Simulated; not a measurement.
# Relaxation around F on the S site in MgIn₂S₄

F on the S site in MgIn₂S₄, a crystal with space group Fd3̄m: charge state +1, in a supercell of 56 atoms. The atoms were relaxed with PBEsol.

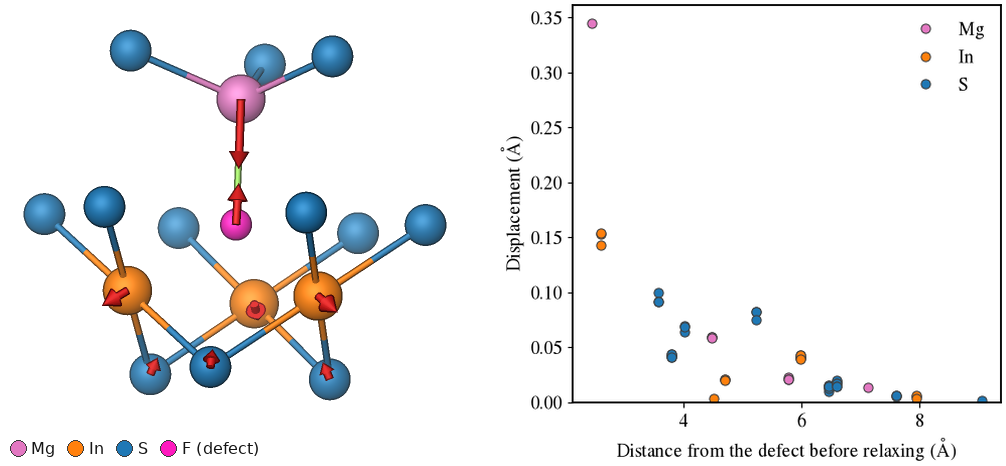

Left: the surroundings of the defect before relaxing, with arrows 4 times as long as the displacements. Right: how far each other atom moves.

The nearest neighbours of the F atom are one Mg and three In. Some of them move toward it and others away: Mg from 2.46 Å to 1.92 Å; In from 2.62 Å to 2.86–2.89 Å. F itself leaves the site's centre by 0.20 Å. The largest displacement of another atom is 0.34 Å; beyond 5.4 Å, half the shortest distance between a defect and its periodic image, no atom moves by more than 0.05 Å.

Measured cost: 1.9 min on 4 threads of Arm Neoverse V2, shared host (relaxation of atoms, PBEsol, Mg8In16S31F, 56 atoms, charge +1, k-mesh 1×1×1, cutoff 420 eV).
